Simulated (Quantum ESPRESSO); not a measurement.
# The gap of 1H-MoTe₂ monolayer as spectra show it

1H-MoTe₂ monolayer; a = 3.518 Å in the plane. A PBE calculation by Quantum ESPRESSO (a plane-wave cutoff of 544 eV and 12 × 12 × 1 k-points). Each shell's density of states is weighted with its atomic cross section and its angular factor (unpolarised light, analyser at 60°) and broadened (Gaussian of 0.3 eV, Lorentzian of 0.05 eV growing by 0.05 eV per eV of depth). Atoms further below the surface count less. The inverse spectrum is the broadened density of empty states without matrix elements.

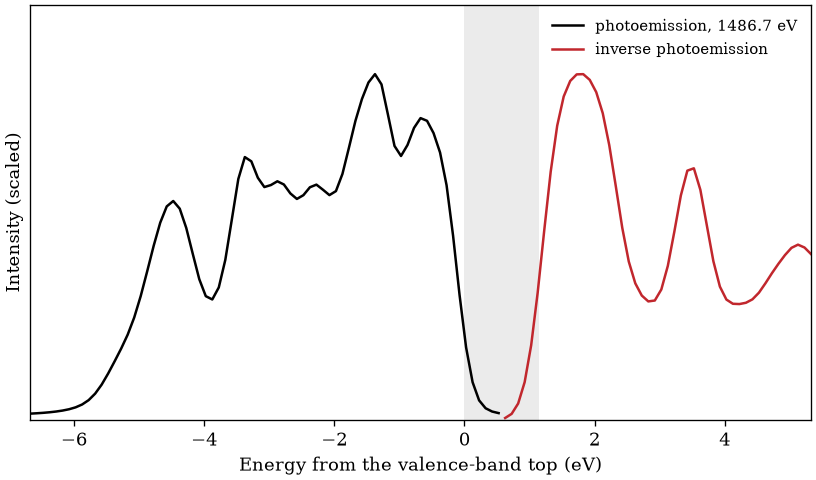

The levels leave a gap of 1.1 eV (shaded). Read at a tenth of each curve's maximum in the plot, the two spectra stand 0.8 eV apart: broadening carries the photoemission edge 0.1 eV into the gap and broadening carries the inverse edge 0.2 eV into the gap. By the density of states the highest filled states are a mix of Mo 4d (56 %) and Te 5p (38 %); the lowest empty ones are mostly Mo 4d (61 %) with Te 5p (31 %). Weighted with their cross sections, the filled states in the plot are a mix of Te 5p (51 %) and Mo 4d (44 %).

PBE as a rule gives too small a gap. Spin–orbit coupling is left out; with Te it would split and shift some states.

Wall times in the study that this comes from, which may hold more runs than are used here (PBE, Te2Mo, 3 atoms, k-mesh 12×12×1, cutoff 544.2 eV), all on 8 MPI ranks of Arm Neoverse N1, shared host:

| program | run | wall time |
| --- | --- | --- |
| Quantum ESPRESSO's pw.x | SCF | 33 s |
| Quantum ESPRESSO's projwfc.x | projections | 1.2 s |

Each time is that of one step. Some steps read the files of earlier runs, which need not all be listed here.

[This study's Quantum ESPRESSO runs used version 7.5.]
